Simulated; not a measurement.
**SiC (P6_3mc): V_Si-V_C (Si site 2) axial, q = 0**

How does the lattice of SiC (P6_3mc) respond to V_Si-V_C (Si site 2) axial at charge 0, and which states lie at the filling edge? The model is a cell of 96 host atoms with 1 Si and 1 C taken out.

Method: plane-wave PAW DFT, PBE; relaxation and single points of a defect supercell.

**1. Set-up**

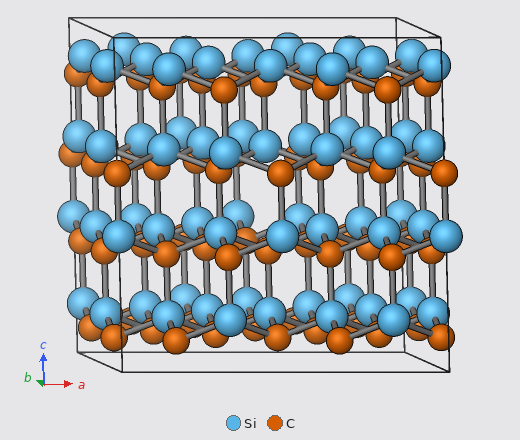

The cell as given, slightly off an axis (silicon blue, carbon orange). Some periodic images of atoms are drawn too.

The cell holds 94 atoms: 47 Si and 47 C. Cell: a = 10.718 Å, b = 10.718 Å, c = 10.129 Å, α = 90.0°, β = 90.0°, γ = 120.0°. It derives from SiC (space group P6_3mc). Nearest the centre at fractional (0.667, 0.500, 0.844): Si81 at 2.38 Å, Si59 at 2.38 Å, Si83 at 2.38 Å, C87 at 2.39 Å, C65 at 2.39 Å, C89 at 2.39 Å, C93 at 3.24 Å, C24 at 3.24 Å.

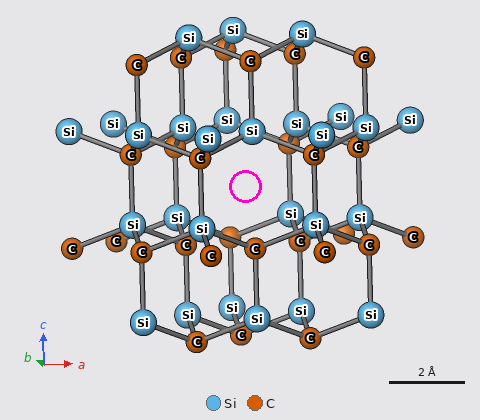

The atoms within 5 Å of the centre. A ring marks the centre wherever it is empty.

The host's dielectric constants go in as inputs: (7.02, 7.02, 7.32) for the electrons alone, (10.34, 10.34, 11.03) with the ions, from a response run on this crystal (DFPT, PBE) at that run's own cell.

The cell's shortest repeat is 10.1 Å.

The run is spin-polarised, with the moment locked to 2 μB.

**2. Relaxing the atoms, PBE**

Random displacements of about 0.05 Å break the site symmetry at the start, so that the relaxation can reach a distorted minimum if there is one. Forces are taken at the zone centre alone. The moment is locked at 2 μB to get this spin state; other moments, where tried, are runs of their own.

Contents of q0_M2.relax_smeared/input.yaml:

```yaml
crystal:
  lattice:
    - [4.6411886, 2.67959149, 0.0]
    - [-4.6411886, 2.67959149, 0.0]
    - [0.0, 0.0, 10.12929976]
  atoms:
    - { symbol: Si, position: [0.0, 0.0, 0.49984705] }
    - { symbol: Si, position: [0.33333333, 0.66666667, 0.49984705] }
    - { symbol: Si, position: [0.66666667, 0.33333333, 0.49984705] }
    - { symbol: Si, position: [0.0, 0.66666667, 0.24990202] }
    - { symbol: Si, position: [0.33333333, 0.33333333, 0.24990202] }
    - { symbol: Si, position: [0.66666667, 0.0, 0.24990202] }
    - { symbol: Si, position: [0.0, 0.33333333, 0.74990194] }
    - { symbol: Si, position: [0.33333333, 0.0, 0.74990194] }
    - { symbol: Si, position: [0.66666667, 0.66666667, 0.74990194] }
    - { symbol: Si, position: [0.0, 0.0, 0.99984698] }
    - { symbol: Si, position: [0.33333333, 0.66666667, 0.99984698] }
    - { symbol: Si, position: [0.66666667, 0.33333333, 0.99984698] }
    - { symbol: C, position: [0.0, 0.0, 0.18730022] }
    - { symbol: C, position: [0.33333333, 0.66666667, 0.18730022] }
    - { symbol: C, position: [0.66666667, 0.33333333, 0.18730022] }
    - { symbol: C, position: [0.0, 0.0, 0.68730009] }
    - { symbol: C, position: [0.33333333, 0.66666667, 0.68730009] }
    - { symbol: C, position: [0.66666667, 0.33333333, 0.68730009] }
    - { symbol: C, position: [0.0, 0.66666667, 0.43794092] }
    - { symbol: C, position: [0.33333333, 0.33333333, 0.43794092] }
    - { symbol: C, position: [0.66666667, 0.0, 0.43794092] }
    - { symbol: C, position: [0.0, 0.33333333, 0.93794079] }
    - { symbol: C, position: [0.33333333, 0.0, 0.93794079] }
    - { symbol: C, position: [0.66666667, 0.66666667, 0.93794079] }
  supercell: [2, 2, 1]
  defects: [{ vacancy: 79 }, { vacancy: 94 }]
basis:
  ecutwfc: 420
  xc_grid: 2
hamiltonian:
  xc: pbe
kpoints:
  mp_grid: { grid: [1, 1, 1] }
magnetization:
  spin_polarized: true
  initial_magnetization: 2
  spin_locking: { lock_magnetization: hard }
scf:
  occupations: { method: fermi_dirac, width: 0.01 }
  max_iter: 60
output:
  forces: true
  charged_corrections:
    epsilon: [7.02, 7.02, 7.32]
    static_epsilon: [10.34, 10.34, 11.03]
    defect_position: [0.666667, 0.5, 0.843921]
relax:
  f_tol: 0.01
  max_steps: 80
  random_displacement: { amplitude: 0.05, seed: 6171 }
checkpoint:
  write: "../q0_M2.relax_smeared.run"
  compress: false
  write_wavefunctions: true
  write_every: 100000
```

Run with:

```
dft run input.yaml --threads 4 --pin off --max-ram 9420MiB --backend cpu --events-out ev --progress --plain --runs-dir out
```

Numbers of over 12 decimals in the logs are rounded to 6 here.

Log:

```text
[... repeated set-up lines and file paths are left out, and long positions are rounded to six places ...]
Engine: dft, aarch64-unknown-linux-gnu
Pseudopotentials: kind: paw
Pseudopotential: Si, paw, valence charge 4, recommended cutoff 420 eV (normal), Si.paw
Pseudopotential: C, paw, valence charge 4, recommended cutoff 420 eV (normal), C.paw
Functional definition: PBE
  parameter kappa = 0.804
  parameter beta = 0.066725
  exchange = pbe_x(kappa = kappa, mu = beta*pi^2/3)
  correlation = pbe_c(beta = beta)
Crystal: 94 atoms, lattice volume = 1007.783 Å³
Basis set: ecut = 420 eV, 19671 PW (Γ), exchange–correlation on 144×144×144 points (8 copies of the dense FFT grid, shifted against one another)
Bands: 283, of which v1, the nominal top of the filled ones, is band 188 counted from 1 (187 counted from 0)
Symmetry: 1 space group operations
k-points: 1
Non-local potential: Si, projectors of the file, l = 0: 2, l = 1: 2, l = 2: 2
Non-local potential: C, projectors of the file, l = 0: 2, l = 1: 2, l = 2: 1
PAW form: soft (Blöchl's): semilocal exchange-correlation on the pseudo side does not see the compensation charge
PAW one-centre angular grid: Si, 110 points (default); XC on 64 Gauss nodes
PAW one-centre angular grid: C, 110 points (default); XC on 64 Gauss nodes
Initial density: superposition of atomic densities (chi_scale 0.1, normalization cell)
Starting moments: Σ|m| = 2 μB on 94 of 94 sites
Initial wavefunctions: pseudopotential atomic-orbital guess
Functional: x = pbe(κ = 0.804, μ = 0.219515), c = pbe(β = 0.066725)
SCF iter   1: F=—  HF=-41767.202678 eV  |F-HF|=—  |Δ(HF+E_count)|=         —  Δρ=7.46e-2 (↑7.46e-2 ↓7.46e-2)  dr2=2.87e2  dr2_m=2.47e-1  M=2.000 μB ∫|m|=2.020 μB  β_m=0.30  ethr=3.10e-3  ⟨swp⟩=6.0  Hψ=2580  notcnv=0  defer=67
preconditioner: auto → Resta (q_TF=auto, 2.315 Å⁻¹)  ε∞=4.3  [insulator: Δε(μ)=0.057 eV  Ē_g=12.554 eV  σ=0.010 eV  W_gap=0.89  n_scr=210 (ndim 8)  ℏωp=22.7 eV  f_vac=0.000  D(μ)=10.40/eV (n_scr^D=46)  ε∞_Penn≈4.3]
spin=Collinear: Resta preconditioning applied to the charge; magnetization (m = ρ↑ − ρ↓) channel mixes plain (no charge-response kernel on spin).
SCF iter   2: F=—  HF=-41707.718929 eV  |F-HF|=—  |Δ(HF+E_count)|=    5.95e1  Δρ=4.09e-2 (↑4.07e-2 ↓4.09e-2)  dr2=8.05e1  dr2_m=3.06e-1  M=2.000 μB ∫|m|=2.040 μB  β_m=0.46  ethr=3.10e-3  ⟨swp⟩=3.0  Hψ=1060  notcnv=0  defer=172
SCF iter   3: F=—  HF=-41685.878496 eV  |F-HF|=—  |Δ(HF+E_count)|=    2.18e1  Δρ=1.24e-2 (↑1.23e-2 ↓1.24e-2)  dr2=4.88e0  dr2_m=3.27e-2  M=2.000 μB ∫|m|=2.091 μB  β_m=0.54  ethr=3.10e-3  ⟨swp⟩=3.0  Hψ=1036  notcnv=0  defer=178
SCF iter   4: F=—  HF=-41685.288308 eV  |F-HF|=—  |Δ(HF+E_count)|=   5.90e-1  Δρ=5.65e-3 (↑5.49e-3 ↓5.65e-3)  dr2=9.37e-1  dr2_m=3.86e-3  M=2.000 μB ∫|m|=2.127 μB  β_m=0.65  ethr=1.30e-3  ⟨swp⟩=2.5  Hψ=815  notcnv=0  defer=178
SCF iter   5: F=—  HF=-41685.294676 eV  |F-HF|=—  |Δ(HF+E_count)|=   6.37e-3  Δρ=1.29e-3 (↑1.17e-3 ↓1.29e-3)  dr2=9.51e-2  dr2_m=2.02e-4  M=2.000 μB ∫|m|=2.158 μB  β_m=0.63  ethr=2.49e-4  ⟨swp⟩=2.0  Hψ=680  notcnv=0  defer=178
SCF iter   6: F=—  HF=-41685.298231 eV  |F-HF|=—  |Δ(HF+E_count)|=   3.56e-3  Δρ=6.59e-4 (↑4.92e-4 ↓6.59e-4)  dr2=1.52e-2  dr2_m=3.22e-4  M=2.000 μB ∫|m|=2.164 μB  β_m=0.71  ethr=2.53e-5  ⟨swp⟩=2.5  Hψ=692  notcnv=0  defer=178
SCF iter   7: F=—  HF=-41685.302667 eV  |F-HF|=—  |Δ(HF+E_count)|=   4.44e-3  Δρ=2.39e-4 (↑1.93e-4 ↓2.39e-4)  dr2=1.47e-3  dr2_m=7.04e-5  M=2.000 μB ∫|m|=2.168 μB  β_m=0.83  ethr=4.04e-6  ⟨swp⟩=2.5  Hψ=689  notcnv=0  defer=178
SCF iter   8: F=—  HF=-41685.304916 eV  |F-HF|=—  |Δ(HF+E_count)|=   2.25e-3  Δρ=6.55e-5 (↑6.55e-5 ↓5.92e-5)  dr2=2.12e-4  dr2_m=4.26e-6  M=2.000 μB ∫|m|=2.171 μB  β_m=0.82  ethr=3.92e-7  ⟨swp⟩=2.0  Hψ=953  notcnv=0  defer=178
SCF iter   9: F=—  HF=-41685.304939 eV  |F-HF|=—  |Δ(HF+E_count)|=   2.31e-5  Δρ=2.49e-5 (↑2.18e-5 ↓2.49e-5)  dr2=3.40e-5  dr2_m=3.56e-7  M=2.000 μB ∫|m|=2.172 μB  β_m=0.75  ethr=5.64e-8  ⟨swp⟩=3.0  Hψ=726  notcnv=0  defer=178
SCF iter  10: F=—  HF=-41685.304937 eV  |F-HF|=—  |Δ(HF+E_count)|=   1.68e-6  Δρ=8.79e-6 (↑6.71e-6 ↓8.79e-6)  dr2=3.16e-6  dr2_m=8.64e-8  M=2.000 μB ∫|m|=2.172 μB  β_m=0.79  ethr=9.03e-9  ⟨swp⟩=2.0  Hψ=676  notcnv=0  defer=178
SCF iter  11: F=-41685.304938 eV  HF=-41685.304938 eV  |F-HF|=1.21e-8  |Δ(HF+E_count)|=   1.00e-6  Δρ=3.02e-6 (↑2.60e-6 ↓3.02e-6)  dr2=3.81e-7  dr2_m=1.29e-8  M=2.000 μB ∫|m|=2.172 μB  ethr=6.65e-10  ⟨swp⟩=4.0  Hψ=1317  notcnv=0
SCF 1 converged in 11 iterations: F = -41685.304938 eV  dr2 = 3.81e-7
  greatest PAW one-centre occupation: 0.674 electrons in one spin orbital (limit 2), on the C atom at site 86 (counted from 0), in its partial waves of l = 0
relax step   1: F+E_penalty+E_count = -41685.30493820 eV  Δ(F+E_penalty+E_count) = +0.000e0 eV  max|allowed force component| = 2.726e0 eV/Å  Δτ_max = 0.0000 Å  (11 SCF iters, dr2 threshold 2.50e-6 eV, accepted)
[... the SCF cycles and remarks between the steps are left out from here to the last step ...]
relax step   2: F+E_penalty+E_count = -41687.70627898 eV  Δ(F+E_penalty+E_count) = -2.401e0 eV  max|allowed force component| = 1.348e0 eV/Å  Δτ_max = 0.0751 Å  (6 SCF iters, dr2 threshold 1.00e-4 eV, accepted)
relax step   3: F+E_penalty+E_count = -41688.58849317 eV  Δ(F+E_penalty+E_count) = -8.822e-1 eV  max|allowed force component| = 1.013e-1 eV/Å  Δτ_max = 0.0824 Å  (6 SCF iters, dr2 threshold 1.00e-4 eV, accepted)
relax step   4: F+E_penalty+E_count = -41688.59188630 eV  Δ(F+E_penalty+E_count) = -3.393e-3 eV  max|allowed force component| = 1.353e-1 eV/Å  Δτ_max = 0.0271 Å  (7 SCF iters, dr2 threshold 6.41e-7 eV, accepted)
relax step   5: F+E_penalty+E_count = -41688.59449836 eV  Δ(F+E_penalty+E_count) = -2.612e-3 eV  max|allowed force component| = 2.415e-2 eV/Å  Δτ_max = 0.0139 Å  (5 SCF iters, dr2 threshold 1.14e-6 eV, accepted)
SCF iter   1: F=—  HF=-41688.593796 eV  |F-HF|=—  |Δ(HF+E_count)|=         —  Δρ=8.85e-5 (↑7.52e-5 ↓8.85e-5)  dr2=3.40e-4  dr2_m=9.50e-6  M=2.000 μB ∫|m|=2.169 μB  β_m=0.30  ethr=2.57e-7  ⟨swp⟩=5.0  Hψ=1306  notcnv=0  defer=178
SCF iter   2: F=—  HF=-41688.593750 eV  |F-HF|=—  |Δ(HF+E_count)|=   4.59e-5  Δρ=5.93e-5 (↑5.04e-5 ↓5.93e-5)  dr2=1.27e-4  dr2_m=4.98e-6  M=2.000 μB ∫|m|=2.169 μB  β_m=0.56  ethr=9.05e-8  ⟨swp⟩=1.5  Hψ=653  notcnv=0  defer=178
SCF iter   3: F=—  HF=-41688.593731 eV  |F-HF|=—  |Δ(HF+E_count)|=   1.87e-5  Δρ=1.12e-5 (↑9.23e-6 ↓1.12e-5)  dr2=3.01e-6  dr2_m=2.49e-7  M=2.000 μB ∫|m|=2.170 μB  β_m=0.66  ethr=3.39e-8  ⟨swp⟩=2.0  Hψ=676  notcnv=0  defer=178
SCF iter   4: F=—  HF=-41688.594694 eV  |F-HF|=—  |Δ(HF+E_count)|=   9.63e-4  Δρ=3.69e-6 (↑3.01e-6 ↓3.69e-6)  dr2=5.30e-7  dr2_m=1.76e-8  M=2.000 μB ∫|m|=2.170 μB  β_m=0.68  ethr=8.01e-10  ⟨swp⟩=2.0  Hψ=740  notcnv=0  defer=178
iter 5 did not close the SCF: its close was put off for a magnetic moment that had not settled (scf_convergence_deferred on its scf_iter line)
SCF iter   5: F=-41688.594694 eV  HF=-41688.594694 eV  |F-HF|=1.46e-8  |Δ(HF+E_count)|=   2.56e-8  Δρ=1.23e-6 (↑9.30e-7 ↓1.23e-6)  dr2=6.03e-8  dr2_m=1.54e-9  M=2.000 μB ∫|m|=2.170 μB  β_m=0.72  ethr=2.66e-11  ⟨swp⟩=4.0  Hψ=1612  notcnv=0
SCF iter   6: F=-41688.594694 eV  HF=-41688.594694 eV  |F-HF|=1.59e-9  |Δ(HF+E_count)|=   8.43e-9  Δρ=3.77e-7 (↑3.65e-7 ↓3.77e-7)  dr2=6.76e-9  dr2_m=1.27e-10  M=2.000 μB ∫|m|=2.170 μB  ethr=1.60e-11  ⟨swp⟩=2.0  Hψ=1443  notcnv=0
SCF 6 converged in 6 iterations: F = -41688.594694 eV  dr2 = 6.76e-9
relax step   6: F+E_penalty+E_count = -41688.59469449 eV  Δ(F+E_penalty+E_count) = -1.961e-4 eV  max|allowed force component| = 3.226e-3 eV/Å  Δτ_max = 0.0021 Å  (6 SCF iters, accepted)
NSCF: frozen V_eff on 1 k-points
the band table was solved once a step of the walk had ended and its energy, with any forces and stress, was formed, with the checks that follow a solve (2739 applications of the Hamiltonian). They found nothing against the state; [...]
SCF converged after 6 iterations
Stability checked in part: among states of this total moment the steps that led to this state did not find it unstable. No probe was made; neither looks for a lower state of another moment (fixed_total_moment; see scf.lower_state_search)
Magnetization: 2.0000 μB (189.0000 up, 187.0000 down)
Absolute magnetization: 2.1729 μB (∫|ρ↑−ρ↓|, with the PAW one-centre terms)
Spin contamination: 0.0110 ħ² per cell (⟨S²⟩ above its minimum at these occupations)
Per-site moments (μB) at R_I (Å): [(-0.000164702, 0.781681), (-0.00016465, 0.781686), (8.80975293392336e-5, 0.780556), [... 91 left out ...]
Free energy (F): -41688.594694 eV
Harris-Foulkes:  -41688.594694 eV  (|F-HF|=1.59e-9)
Internal energy: -41688.594694 eV  (E = F + TS)
E sigma→0 (E₀):  -41688.594694 eV
Fermi energy:    9.984465 (↑ 10.327268, ↓ 9.813463) eV
--- Per-component energies (eV) ---
  E_band       = 1192.549181
  E_kinetic    = 6327.005680
  E_local      = -5442.854216  (includes V_loc(G=0)·N_el)
  E_nonlocal   = 2428.510762
  E_hartree    = 1711.385214
  E_xc         = -4938.843016
  E_vxc        = -5114.215071  (∫ρ·V_xc dr)
  E_paw        = -28764.053551  (= ΣΔE_a)
  E_vpaw       = -428.669419  (= ΣTr[D̂ρ^β])
  E_aug_tail   = 0.000572  (compensation charges beyond the density's cutoff)
  E_ewald      = -13009.746139
  E_smearing   = -0.000000  (= −TS)
  E_closure    = 0.000000  (closes the sum)
  Σ components = -41688.594694   (vs F -41688.594694, Δ=0.00e0)
--- Forces (eV/Å), atoms counted from 1 ---
  atom   1  Si     0.00037900     0.00000215     0.00038342
  atom   2  Si    -0.00018606    -0.00005135     0.00022447
  [... 21 atoms left out ...]
  atom  24  C      0.00176793     0.00263533     0.00007696
  [... 34 atoms left out ...]
  atom  59  Si    -0.00217702     0.00165234     0.00093378
  [... 5 atoms left out ...]
  atom  65  C     -0.00101562     0.00016759     0.00270066
  [... 14 atoms left out ...]
  atom  80  Si     0.00225854    -0.00011684    -0.00077246
  atom  81  Si     0.00148632     0.00025032     0.00108158
  [... 1 atom left out ...]
  atom  83  Si     0.00098140    -0.00083403     0.00087741
  [... 3 atoms left out ...]
  atom  87  C      0.00081799    -0.00001689     0.00255092
  [... 1 atom left out ...]
  atom  89  C     -0.00005416    -0.00164859     0.00278690
  [... 3 atoms left out ...]
  atom  93  C      0.00322573     0.00007117     0.00018400
  atom  94  C      0.00121265    -0.00283820     0.00022875
  max |Σ_I F_I| component: 1.23e-5 eV/Å
--- Band table (eV) ---
  k-point 0 ↑: bands = ["-6.2717", "-5.1123", "-5.0874", "-4.9407", [... 275 left out ...] "16.9939", "16.9941", "17.1056", "17.1152"]
  k-point 0 ↓: bands = ["-6.2583", "-5.0929", "-5.0754", "-4.9308", [... 275 left out ...] "17.0033", "17.0035", "17.1102", "17.1282"]
--- Relaxed structure (6 steps of the walk, 6 accepted, 0 SCFs on fresh bases) ---
  F+E_penalty+E_count = -41688.59469449 eV   max|allowed force component| = 3.226e-3 eV/Å
  atoms:
    - { symbol: Si, position: [0.000206, -0.000320, 0.500340] }
    - { symbol: Si, position: [0.168076, 0.333839, 0.500342] }
    [... 21 atoms left out ...]
    - { symbol: C, position: [0.337330, 0.334055, 0.937637] }
    [... 34 atoms left out ...]
    - { symbol: Si, position: [0.667398, 0.333382, 1.002898] }
    [... 5 atoms left out ...]
    - { symbol: C, position: [0.667403, 0.322263, 0.682527] }
    [... 14 atoms left out ...]
    - { symbol: Si, position: [0.832045, 0.830713, 0.748294] }
    - { symbol: Si, position: [0.500459, 0.500367, 1.002893] }
    [... 1 atom left out ...]
    - { symbol: Si, position: [0.834331, 0.667300, 1.002892] }
    [... 3 atoms left out ...]
    - { symbol: C, position: [0.489311, 0.500361, 0.682530] }
    [... 1 atom left out ...]
    - { symbol: C, position: [0.845504, 0.678462, 0.682525] }
    [... 3 atoms left out ...]
    - { symbol: C, position: [0.503631, 0.666669, 0.937635] }
    - { symbol: C, position: [0.831169, 0.830436, 0.937635] }
```

It took 71 s on 4 threads of Arm Neoverse V2, shared host; peak memory 1.8 GiB; 4.6 min of CPU time.

Step by step:

```tsv
step	energy less that of the first step (eV)	largest force component (eV/Å)
1	0.0000	2.7264
2	-2.4013	1.3477
3	-3.2836	0.1013
4	-3.2869	0.1353
5	-3.2896	0.0242
6	-3.2898	0.0032
```

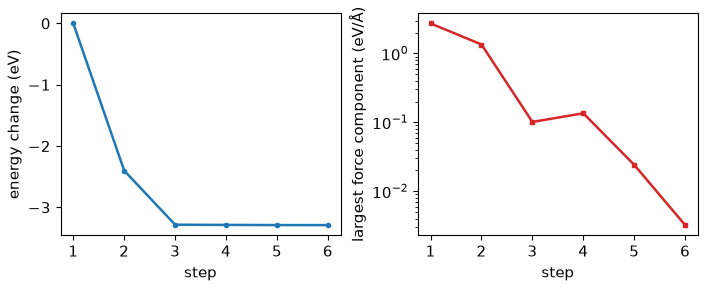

Energy and largest force along the relaxation.

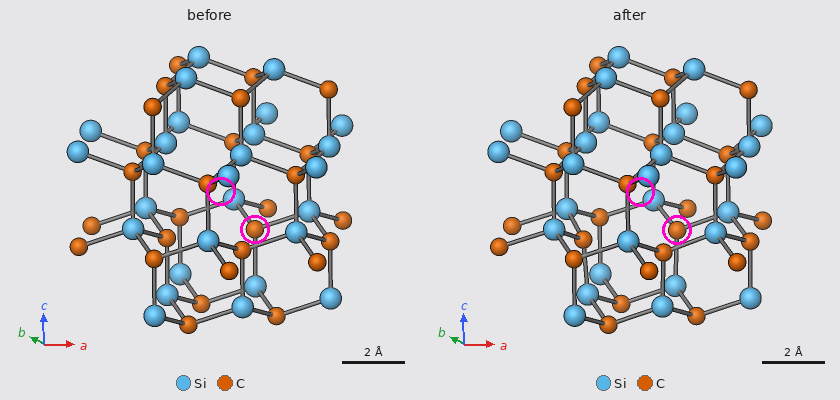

Before and after: the atoms that start within 5 Å of the centre. C89, which moves most, is ringed if it is among them. A ring with no atom in it marks the empty centre.

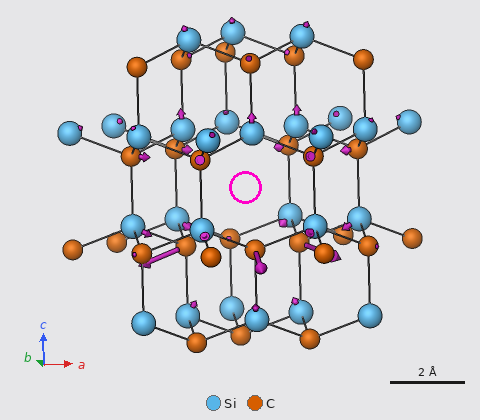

Displacements in the relaxation from the typed sites near the centre, exaggerated, the mean shift taken out; the longest in the cell stands for 0.13 Å. A ring marks the centre wherever it is empty.

The atoms that moved most (Å, from the sites as typed, ahead of the random displacement, the mean shift of all atoms taken out):

```tsv
atom	dx	dy	dz	length
C89	0.000	0.123	-0.047	0.131
C65	0.106	-0.061	-0.047	0.131
C87	-0.106	-0.061	-0.047	0.131
C46	-0.003	-0.033	-0.002	0.033
C24	0.027	0.019	-0.002	0.033
C72	-0.030	0.014	-0.002	0.033
C70	-0.027	0.019	-0.002	0.033
C94	0.003	-0.033	-0.002	0.033
```

The largest force component ends at 0.0032 eV/Å, within the tolerance of 0.01 eV/Å. The energy fell by 3.29 eV, counted from the randomly displaced start.

The atoms nearest to the centre after the run:

```tsv
atom	distance (Å)
Si81	2.403
Si59	2.408
Si83	2.412
C87	2.509
C65	2.513
C89	2.518
C24	3.201
C93	3.204
C70	3.204
Si9	3.209
C94	3.211
C72	3.211
Si79	3.213
Si55	3.213
C46	3.214
Si80	3.219
```

(Continued in part 2 of 2.)

[Logs are printed without paths, hosts, clocks, repeated set-up lines and the standing remarks that a program may print on its own settings, such as how far it seeks lower states.]

[Hosts, paths, dates, database ids (printed as entryN), source tags and the programs' standing remarks are cut or masked in the printed files.]

[A defect's name tells the site on which it was built; relaxed atoms can leave that site.]

[For some hosts the program warned that the k-mesh of the response run may be too coarse for force constants and the static dielectric constant; such warnings are not shown here.]
